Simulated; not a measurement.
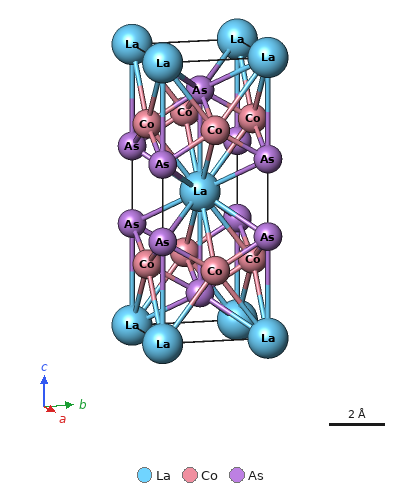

Figure 1. The input geometry (ball-and-stick view of the cell 2 times as large as that of the calculation, set on its symmetry axes, seen slightly off an axis).

## LaCo₂As₂: geometry relaxation (part 1 of 3)

- system: LaCo₂As₂ (5 atoms in the cell)
- method: DFT PBE without spin polarisation, scalar-relativistic, plane waves, PAW, no spin polarisation

The structure derives from an entry of the Crystallography Open Database.

Input file:
```yaml
crystal:
  lattice:
    - [-2.0222, 2.0222, 5.26]
    - [2.0222, -2.0222, 5.26]
    - [2.0222, 2.0222, -5.26]
  atoms:
    - { symbol: La, position: [0.0, 0.0, 0.0] }
    - { symbol: Co, position: [0.75, 0.25, 0.5] }
    - { symbol: Co, position: [0.25, 0.75, 0.5] }
    - { symbol: As, position: [0.36199, 0.36199, 0.0] }
    - { symbol: As, position: [0.63801, 0.63801, 0.0] }
basis:
  ecutwfc: 420
  ecutrho_ratio: 4
kpoints:
  mp_grid: { grid: [14, 14, 14] }
hamiltonian:
  xc: pbe
scf:
  occupations: { method: gaussian, width: 0.05 }
output:
  forces: true
  stress: true
  eigenvalues: true
relax:
  f_tol: 0.01
  max_steps: 60
  cell: { stress_tol: 0.04 }
```

Run on 1 thread of Arm Neoverse V2, 128 GiB of memory available, shared host.

Run as:
```bash
dft run input.yaml --threads 1 --pin off --max-ram 2560MiB --backend cpu --events-out ev --progress --plain --runs-dir out
```

The program's output:
```
basis.fft_grid_basis auto: the FFT boxes are laid along the combinations [[1, 0, 1], [0, 1, 1], [0, 0, 1]] of the cell's own vectors, 4.044, 4.044 and 5.987 Å long. The dense box has 30×30×45 points. Along the cell's own vectors, as sized, it would have 45×45×45, 2.25 times as many. Of the 16 symmetry operations that the crystal satisfies within crystal.symmetry.tolerance (time reversal apart; of a slab, those that keep its plane) the dense box along the cell's own vectors carries 16, and the one as laid loses 12 of those. basis.fft_grid_basis: typed keeps the cell's own vectors: state it where this run's energies or levels are differenced outside the engine with another run's, or held beside a run that keeps those vectors.
Engine: dft, aarch64-unknown-linux-gnu
Pseudopotentials: kind: paw
Pseudopotential: La, paw, valence charge 11, recommended cutoff 420 eV (normal), La.paw
Pseudopotential: Co, paw, valence charge 17, recommended cutoff 420 eV (normal), Co.paw
Pseudopotential: As, paw, valence charge 15, recommended cutoff 420 eV (normal), As.paw
Functional definition: PBE
  parameter kappa = 0.804
  parameter beta = 0.06672455060314922
  exchange = pbe_x(kappa = kappa, mu = beta*pi^2/3)
  correlation = pbe_c(beta = beta)
Crystal: 5 atoms, lattice volume = 86.039 Å³
Basis set: ecut = 420 eV, 1677 PW (Γ), FFT grids on a1+a3, a2+a3, a3, exchange–correlation on 60×60×90 points (8 copies of the dense FFT grid, shifted against one another)
Bands: 45, of which v1, the nominal top of the filled ones, is band 38 counted from 1 (37 counted from 0)
Symmetry: 16 space group operations
Space group: I4/mmm (ITA 139), of the structure as read, at distance tolerance 4.4e-5 Å
k-points: 244 of 2744
Non-local potential: La, projectors of the file, l = 0: 3, l = 1: 2, l = 2: 2, l = 3: 3
Non-local potential: Co, projectors of the file, l = 0: 3, l = 1: 2, l = 2: 3, l = 3: 1
Non-local potential: As, projectors of the file, l = 0: 2, l = 1: 2, l = 2: 3, l = 3: 1
PAW form: soft (Blöchl's): semilocal exchange-correlation on the pseudo side does not see the compensation charge
PAW one-centre angular grid: La, 590 points (default); XC on 64 Gauss nodes
PAW one-centre angular grid: Co, 590 points (default); XC on 64 Gauss nodes
PAW one-centre angular grid: As, 590 points (default); XC on 64 Gauss nodes
Initial density: superposition of atomic densities (neutral atoms: chi_scale 0, normalization atom), corrected by the library's trained network
Initial wavefunctions: pseudopotential atomic-orbital guess
Functional: x = pbe(κ = 0.804, μ = 0.2195149727645171), c = pbe(β = 0.06672455060314922)
SCF iter   1: F=—  HF=-26218.216849 eV  |F-HF|=—  |Δ(HF+E_count)|=         —  Δρ=3.78e-3  dr2=1.07e-2  ethr=1.77e-3  ⟨swp⟩=5.4  Hψ=40503  notcnv=0
preconditioner: auto → Kerker (q_TF=auto, 2.667 Å⁻¹)  [metal: Δε(μ)=0.002 eV  Ē_g=7.364 eV  σ=0.050 eV  W_gap=0.03  n_scr=32 (ndim 8)  ℏωp=24.4 eV  f_vac=0.000  D(μ)=11.52/eV (n_scr^D=172)]
SCF iter   2: F=—  HF=-26218.215836 eV  |F-HF|=—  |Δ(HF+E_count)|=   1.01e-3  Δρ=1.39e-3  dr2=1.61e-3  ethr=1.43e-5  ⟨swp⟩=2.7  Hψ=20661  notcnv=0  defer=41
SCF iter   3: F=—  HF=-26218.215743 eV  |F-HF|=—  |Δ(HF+E_count)|=   9.28e-5  Δρ=6.45e-4  dr2=4.86e-4  ethr=2.15e-6  ⟨swp⟩=2.2  Hψ=15129  notcnv=0  defer=41
SCF iter   4: F=—  HF=-26218.215726 eV  |F-HF|=—  |Δ(HF+E_count)|=   1.75e-5  Δρ=1.55e-4  dr2=1.54e-5  ethr=6.47e-7  ⟨swp⟩=2.1  Hψ=14368  notcnv=0  defer=41
SCF iter   5: F=—  HF=-26218.215729 eV  |F-HF|=—  |Δ(HF+E_count)|=   3.42e-6  Δρ=7.41e-5  dr2=4.40e-6  ethr=2.05e-8  ⟨swp⟩=2.2  Hψ=19418  notcnv=0  defer=41
SCF iter   6: F=—  HF=-26218.215729 eV  |F-HF|=—  |Δ(HF+E_count)|=   4.03e-8  Δρ=1.64e-5  dr2=2.99e-7  ethr=5.87e-9  ⟨swp⟩=2.0  Hψ=16950  notcnv=0  defer=41
SCF iter   7: F=—  HF=-26218.215729 eV  |F-HF|=—  |Δ(HF+E_count)|=   5.95e-8  Δρ=1.56e-5  dr2=1.42e-7  ethr=1.33e-10  ⟨swp⟩=10.0  Hψ=50964  notcnv=0
SCF iter   8: F=-26218.215729 eV  HF=-26218.215729 eV  |F-HF|=9.90e-9  |Δ(HF+E_count)|=   7.09e-9  Δρ=4.03e-6  dr2=1.48e-8  ethr=1.33e-10  ⟨swp⟩=4.9  Hψ=40563  notcnv=0
SCF 1 converged in 8 iterations: F = -26218.215729 eV  dr2 = 1.48e-8
  greatest PAW one-centre occupation: 1.001 electrons in one spin orbital (limit 2), on the Co atom at site 2 (counted from 0), in its partial waves of l = 1
relax step   1: F+E_penalty+E_count = -26218.21572923 eV  Δ(F+E_penalty+E_count) = +0.000e0 eV  max|allowed force component| = 1.199e-1 eV/Å  Δτ_max = 0.0000 Å  P = +0.623 GPa  Ω = 86.039 Å³  (8 SCF iters, dr2 threshold 1.00e-7 eV, accepted)
Crystal: 5 atoms, lattice volume = 87.695 Å³
Basis set: ecut = 420 eV, 1701 PW (Γ), FFT grids on a1+a3, a2+a3, a3, exchange–correlation on 60×60×90 points (8 copies of the dense FFT grid, shifted against one another)
Initial density: handed on by an earlier stage of this run
Initial wavefunctions: those handed on with the density
iter 1 solved again at ethr=6.99e-5 eV; its pass at ethr=3.10e-3 eV (dr2=5.24e-2 eV) is discarded
SCF iter   1: F=—  HF=-26218.244519 eV  |F-HF|=—  |Δ(HF+E_count)|=         —  Δρ=6.54e-3  dr2=5.17e-2  ethr=6.99e-5  ⟨swp⟩=2.0  Hψ=56956  notcnv=0
preconditioner: auto → Kerker (q_TF=auto, 2.658 Å⁻¹)  [metal: Δε(μ)=0.000 eV  Ē_g=7.292 eV  σ=0.050 eV  W_gap=0.00  n_scr=32 (ndim 8)  ℏωp=24.1 eV  f_vac=0.000  D(μ)=12.51/eV (n_scr^D=204)]
SCF iter   2: F=—  HF=-26218.239906 eV  |F-HF|=—  |Δ(HF+E_count)|=   4.61e-3  Δρ=2.58e-3  dr2=1.18e-2  ethr=6.89e-5  ⟨swp⟩=1.9  Hψ=11378  notcnv=0
SCF iter   3: F=—  HF=-26218.237762 eV  |F-HF|=—  |Δ(HF+E_count)|=   2.14e-3  Δρ=8.67e-4  dr2=1.29e-3  ethr=1.57e-5  ⟨swp⟩=2.0  Hψ=14613  notcnv=0
SCF iter   4: F=—  HF=-26218.237514 eV  |F-HF|=—  |Δ(HF+E_count)|=   2.47e-4  Δρ=2.75e-4  dr2=7.56e-5  ethr=1.72e-6  ⟨swp⟩=2.0  Hψ=19122  notcnv=0
SCF iter   5: F=—  HF=-26218.237497 eV  |F-HF|=—  |Δ(HF+E_count)|=   1.72e-5  Δρ=1.40e-4  dr2=2.00e-5  ethr=1.01e-7  ⟨swp⟩=2.0  Hψ=17204  notcnv=0
SCF iter   6: F=—  HF=-26218.237492 eV  |F-HF|=—  |Δ(HF+E_count)|=   5.35e-6  Δρ=5.89e-5  dr2=3.80e-6  ethr=2.66e-8  ⟨swp⟩=2.0  Hψ=18254  notcnv=0
SCF iter   7: F=-26218.237491 eV  HF=-26218.237492 eV  |F-HF|=2.34e-7  |Δ(HF+E_count)|=   3.12e-8  Δρ=1.61e-5  dr2=3.83e-7  ethr=6.67e-10  ⟨swp⟩=5.9  Hψ=53016  notcnv=0
SCF 2 converged in 7 iterations: F = -26218.237491 eV  dr2 = 3.83e-7
relax step   2: F+E_penalty+E_count = -26218.23749138 eV  Δ(F+E_penalty+E_count) = -2.176e-2 eV  max|allowed force component| = 1.893e-2 eV/Å  Δτ_max = 0.0239 Å  P = -0.717 GPa  Ω = 87.695 Å³  energy of the carried Pulay correction = -5.104e-4 eV  (7 SCF iters, dr2 threshold 5.00e-7 eV, accepted)
Crystal: 5 atoms, lattice volume = 88.483 Å³
Basis set: ecut = 420 eV, 1719 PW (Γ), FFT grids on a1+a3, a2+a3, a3, exchange–correlation on 60×60×90 points (8 copies of the dense FFT grid, shifted against one another)
iter 1 solved again at ethr=3.71e-4 eV; its pass at ethr=3.10e-3 eV (dr2=2.78e-1 eV) is discarded
SCF iter   1: F=—  HF=-26218.283659 eV  |F-HF|=—  |Δ(HF+E_count)|=         —  Δρ=1.60e-2  dr2=2.78e-1  ethr=3.71e-4  ⟨swp⟩=1.2  Hψ=66226  notcnv=0
preconditioner: auto → Kerker (q_TF=auto, 2.654 Å⁻¹)  [metal: Δε(μ)=0.001 eV  Ē_g=7.228 eV  σ=0.050 eV  W_gap=0.01  n_scr=32 (ndim 8)  ℏωp=24.0 eV  f_vac=0.000  D(μ)=10.99/eV (n_scr^D=156)]
SCF iter   2: F=—  HF=-26218.267559 eV  |F-HF|=—  |Δ(HF+E_count)|=   1.61e-2  Δρ=4.31e-3  dr2=3.84e-2  ethr=3.70e-4  ⟨swp⟩=2.0  Hψ=13242  notcnv=0
SCF iter   3: F=—  HF=-26218.262975 eV  |F-HF|=—  |Δ(HF+E_count)|=   4.58e-3  Δρ=1.33e-3  dr2=5.26e-3  ethr=5.12e-5  ⟨swp⟩=1.9  Hψ=16784  notcnv=0
SCF iter   4: F=—  HF=-26218.262144 eV  |F-HF|=—  |Δ(HF+E_count)|=   8.31e-4  Δρ=7.14e-4  dr2=4.33e-4  ethr=7.01e-6  ⟨swp⟩=2.0  Hψ=15951  notcnv=0  defer=2
SCF iter   5: F=—  HF=-26218.262063 eV  |F-HF|=—  |Δ(HF+E_count)|=   8.07e-5  Δρ=1.58e-4  dr2=3.95e-5  ethr=5.78e-7  ⟨swp⟩=2.0  Hψ=18418  notcnv=0  defer=2
SCF iter   6: F=—  HF=-26218.262052 eV  |F-HF|=—  |Δ(HF+E_count)|=   1.12e-5  Δρ=1.35e-4  dr2=1.86e-5  ethr=5.26e-8  ⟨swp⟩=2.0  Hψ=19003  notcnv=0  defer=2
SCF iter   7: F=—  HF=-26218.262050 eV  |F-HF|=—  |Δ(HF+E_count)|=   2.36e-6  Δρ=4.21e-5  dr2=8.58e-7  ethr=2.48e-8  ⟨swp⟩=2.0  Hψ=18748  notcnv=0  defer=2
SCF iter   8: F=-26218.262049 eV  HF=-26218.262050 eV  |F-HF|=2.72e-7  |Δ(HF+E_count)|=   1.37e-8  Δρ=2.49e-5  dr2=4.29e-7  ethr=6.67e-10  ⟨swp⟩=8.1  Hψ=49768  notcnv=0
SCF 3 converged in 8 iterations: F = -26218.262049 eV  dr2 = 4.29e-7
relax step   3: F+E_penalty+E_count = -26218.26204938 eV  Δ(F+E_penalty+E_count) = -2.456e-2 eV  max|allowed force component| = 1.423e-1 eV/Å  Δτ_max = 0.0172 Å  P = -0.739 GPa  Ω = 88.483 Å³  energy of the carried Pulay correction = -7.498e-4 eV  (8 SCF iters, dr2 threshold 5.00e-7 eV, accepted)
Crystal: 5 atoms, lattice volume = 88.517 Å³
Basis set: ecut = 420 eV, 1751 PW (Γ), FFT grids on a1+a3, a2+a3, a3, exchange–correlation on 60×60×90 points (8 copies of the dense FFT grid, shifted against one another)
iter 1 solved again at ethr=9.05e-4 eV; its pass at ethr=3.10e-3 eV (dr2=6.79e-1 eV) is discarded
SCF iter   1: F=—  HF=-26218.332544 eV  |F-HF|=—  |Δ(HF+E_count)|=         —  Δρ=2.43e-2  dr2=6.78e-1  ethr=9.05e-4  ⟨swp⟩=1.6  Hψ=67627  notcnv=0
preconditioner: auto → Kerker (q_TF=auto, 2.654 Å⁻¹)  [metal: Δε(μ)=0.005 eV  Ē_g=7.166 eV  σ=0.050 eV  W_gap=0.05  n_scr=32 (ndim 8)  ℏωp=24.0 eV  f_vac=0.000  D(μ)=6.50/eV (n_scr^D=62)]
SCF iter   2: F=—  HF=-26218.295322 eV  |F-HF|=—  |Δ(HF+E_count)|=   3.72e-2  Δρ=6.04e-3  dr2=8.75e-2  ethr=9.04e-4  ⟨swp⟩=2.0  Hψ=15015  notcnv=0
SCF iter   3: F=—  HF=-26218.285577 eV  |F-HF|=—  |Δ(HF+E_count)|=   9.75e-3  Δρ=1.94e-3  dr2=1.37e-2  ethr=1.17e-4  ⟨swp⟩=2.7  Hψ=18516  notcnv=0  defer=6
SCF iter   4: F=—  HF=-26218.283866 eV  |F-HF|=—  |Δ(HF+E_count)|=   1.71e-3  Δρ=1.11e-3  dr2=1.04e-3  ethr=1.82e-5  ⟨swp⟩=2.0  Hψ=17420  notcnv=0  defer=8
SCF iter   5: F=—  HF=-26218.283680 eV  |F-HF|=—  |Δ(HF+E_count)|=   1.86e-4  Δρ=2.99e-4  dr2=1.11e-4  ethr=1.39e-6  ⟨swp⟩=2.0  Hψ=18780  notcnv=0  defer=9
SCF iter   6: F=—  HF=-26218.283639 eV  |F-HF|=—  |Δ(HF+E_count)|=   4.03e-5  Δρ=1.94e-4  dr2=4.21e-5  ethr=1.48e-7  ⟨swp⟩=2.0  Hψ=19715  notcnv=0  defer=10
SCF iter   7: F=—  HF=-26218.283638 eV  |F-HF|=—  |Δ(HF+E_count)|=   1.24e-6  Δρ=7.19e-5  dr2=2.59e-6  ethr=5.62e-8  ⟨swp⟩=2.0  Hψ=18695  notcnv=0  defer=11
SCF iter   8: F=—  HF=-26218.283638 eV  |F-HF|=—  |Δ(HF+E_count)|=   7.25e-7  Δρ=4.24e-5  dr2=1.42e-6  ethr=6.67e-10  ⟨swp⟩=9.7  Hψ=59068  notcnv=0
SCF iter   9: F=-26218.283638 eV  HF=-26218.283638 eV  |F-HF|=4.19e-9  |Δ(HF+E_count)|=   4.79e-8  Δρ=6.25e-6  dr2=2.80e-8  ethr=6.67e-10  ⟨swp⟩=4.1  Hψ=50420  notcnv=0
the search or the solves at the SCF's close seem to have found levels that the self-consistency loop had missed (the run counts 1). By its estimate they hold under 1e-12 electrons; where the run keeps them, the occupations were computed again with them
SCF 4 converged in 9 iterations: F = -26218.283638 eV  dr2 = 2.80e-8
relax step   4: F+E_penalty+E_count = -26218.28363756 eV  Δ(F+E_penalty+E_count) = -2.159e-2 eV  max|allowed force component| = 7.395e-2 eV/Å  Δτ_max = 0.0188 Å  P = -0.990 GPa  Ω = 88.517 Å³  energy of the carried Pulay correction = -7.601e-4 eV  (9 SCF iters, dr2 threshold 5.00e-7 eV, accepted)
Crystal: 5 atoms, lattice volume = 87.728 Å³
Basis set: ecut = 420 eV, 1735 PW (Γ), FFT grids on a1+a3, a2+a3, a3, exchange–correlation on 60×60×90 points (8 copies of the dense FFT grid, shifted against one another)
iter 1 solved again at ethr=1.20e-5 eV; its pass at ethr=3.10e-3 eV (dr2=9.03e-3 eV) is discarded
SCF iter   1: F=—  HF=-26218.287274 eV  |F-HF|=—  |Δ(HF+E_count)|=         —  Δρ=2.58e-3  dr2=8.66e-3  ethr=1.20e-5  ⟨swp⟩=2.9  Hψ=62541  notcnv=0
preconditioner: auto → Kerker (q_TF=auto, 2.658 Å⁻¹)  [metal: Δε(μ)=0.003 eV  Ē_g=7.293 eV  σ=0.050 eV  W_gap=0.03  n_scr=32 (ndim 8)  ℏωp=24.1 eV  f_vac=0.000  D(μ)=8.30/eV (n_scr^D=110)]
SCF iter   2: F=—  HF=-26218.286681 eV  |F-HF|=—  |Δ(HF+E_count)|=   5.92e-4  Δρ=1.06e-3  dr2=2.27e-3  ethr=1.15e-5  ⟨swp⟩=1.0  Hψ=10981  notcnv=0
SCF iter   3: F=—  HF=-26218.286392 eV  |F-HF|=—  |Δ(HF+E_count)|=   2.89e-4  Δρ=2.27e-4  dr2=1.02e-4  ethr=3.02e-6  ⟨swp⟩=2.0  Hψ=14343  notcnv=0
SCF iter   4: F=—  HF=-26218.286373 eV  |F-HF|=—  |Δ(HF+E_count)|=   1.91e-5  Δρ=8.56e-5  dr2=8.33e-6  ethr=1.36e-7  ⟨swp⟩=2.1  Hψ=17277  notcnv=0
SCF iter   5: F=—  HF=-26218.286371 eV  |F-HF|=—  |Δ(HF+E_count)|=   1.76e-6  Δρ=5.68e-5  dr2=2.10e-6  ethr=1.11e-8  ⟨swp⟩=2.0  Hψ=19539  notcnv=0
SCF iter   6: F=-26218.286371 eV  HF=-26218.286371 eV  |F-HF|=1.95e-7  |Δ(HF+E_count)|=   3.69e-7  Δρ=1.78e-5  dr2=3.90e-7  ethr=6.67e-10  ⟨swp⟩=6.2  Hψ=55634  notcnv=0
the search or the solves at the SCF's close seem to have found levels that the self-consistency loop had missed (the run counts 1). By its estimate they hold under 1e-12 electrons; where the run keeps them, the occupations were computed again with them
SCF 5 converged in 6 iterations: F = -26218.286371 eV  dr2 = 3.90e-7
relax step   5: F+E_penalty+E_count = -26218.28637063 eV  Δ(F+E_penalty+E_count) = -2.733e-3 eV  max|allowed force component| = 3.105e-2 eV/Å  Δτ_max = 0.0024 Å  P = +0.174 GPa  Ω = 87.728 Å³  energy of the carried Pulay correction = -5.204e-4 eV  (6 SCF iters, dr2 threshold 5.00e-7 eV, accepted)
Crystal: 5 atoms, lattice volume = 87.807 Å³
iter 1 solved again at ethr=1.83e-6 eV; its pass at ethr=3.10e-3 eV (dr2=1.37e-3 eV) is discarded
```

Time and hardware: the run behind this (5 atoms in its input) took 13 min (wall time) on one thread of Arm Neoverse V2. The machine was shared with other jobs. The program was a development build.
